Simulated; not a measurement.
# NaFeO₂: which moments are parallel?

NaFeO₂ in the trigonal space group R3̄m. Collinear spins, LDA+U. Red arrows stand for moments up, blue ones for moments down; the arrows' direction in space is only a way to draw them. Other atoms are drawn small. Thin lines mark a cell that repeats in the calculation.

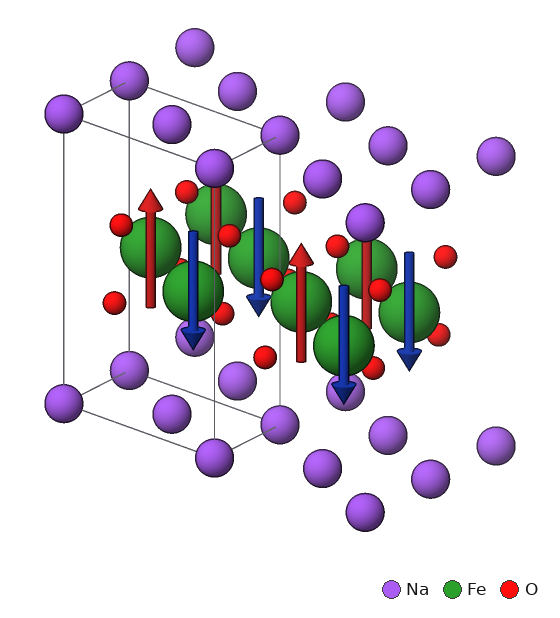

The Fe atoms carry 3.74 μB each, as the program attributes them to the atoms. Counted once each, as many moments point up as down, so the order is antiferromagnetic; the picture shows some atoms more than once. Seen from any one Fe atom, of the 6 Fe at 3.02 Å, 2 are parallel and 4 antiparallel; of the 6 Fe at 5.23 Å, 2 are parallel and 4 antiparallel; of the 6 Fe at 5.59 Å, 4 are parallel and 2 antiparallel. Whether this order is the lowest in energy takes runs of other orders to tell.

Cost of the run (SCF, LDA+U, spin-polarised, NaFeO2, 8 atoms, k-mesh 10×10×5, cutoff 420 eV): 82 s of wall time on 2 threads of Arm Neoverse V1, shared host.
